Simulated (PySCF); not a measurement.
# wB97M-V/def2-SVPD run of SiHCl3 (trichlorosilane)

Wanted: a single-point energy of SiHCl3 (trichlorosilane). 

The calculation is run with PySCF 2.14.0.

1 further run of the same task is left out (set aside as unsound or not needed).

**What was measured.**

NIST CCCBDB quotes, for the gas: dipole moment 0.86 D.

How close the calculation comes is told below.

### 1 The structure to begin with

The species is SiHCl3 (5 atoms), meant as a singlet with charge 0. SMILES: `Cl[SiH](Cl)Cl`. The coordinates come from a PBE0-D4/def2-TZVP relaxation.

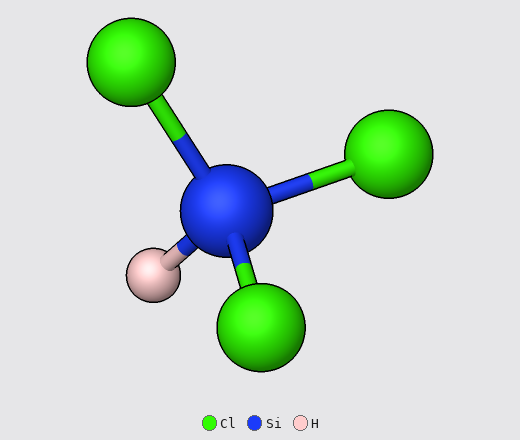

Viewed from a chosen angle; chlorine green, silicon blue, hydrogen pink.

### 2 A single-point energy at wB97M-V/def2-SVPD

File job.py:

```python
from pyscf import gto, dft

molecule = gto.M(
    atom='''
Cl   1.690930  -0.571430   0.891880
Si  -0.081300  -0.012690   0.075440
Cl   0.017700   1.933700  -0.491290
Cl  -0.476020  -1.170520  -1.544190
H   -1.151310  -0.179060   1.068150
''',
    spin=0,
    max_memory=1860,
    verbose=3,
    basis='def2-svpd',
)

mf = dft.RKS(molecule, xc='wb97m-v')
mf.nlcgrids.level = 1
mf.grids.level = 5
mf.conv_tol = 1e-10
mf.kernel()
if not mf.converged:
    mf = mf.newton().run(mf.mo_coeff, mf.mo_occ)

etot = mf.e_tot
print('E = %.10f Eh' % etot)
```

Started as:

```sh
$ OMP_NUM_THREADS=1 python job.py
```

The program printed:

```text
converged SCF energy = -1670.2660299225
E = -1670.2660299225 Eh
```

It took 84 s on 1 thread of Arm Neoverse V1, shared host; peak memory 0.67 GiB.

### 3 Results

Level: wB97M-V/def2-SVPD.

| quantity | value |
| --- | --- |
| total energy | -1670.26603 Eh |
| dipole moment | 0.89 D |
| HOMO energy | -11.75 eV |
| LUMO energy | 1.14 eV |
| HOMO–LUMO gap | 12.89 eV |

In words: Mulliken charges run from -0.43 on Cl1 to +1.05 on Si2; in a basis this large or diffuse they mean little. The measured dipole moment is 0.86 D (NIST CCCBDB); the computed value is 0.03 D (3.0 %) too high.
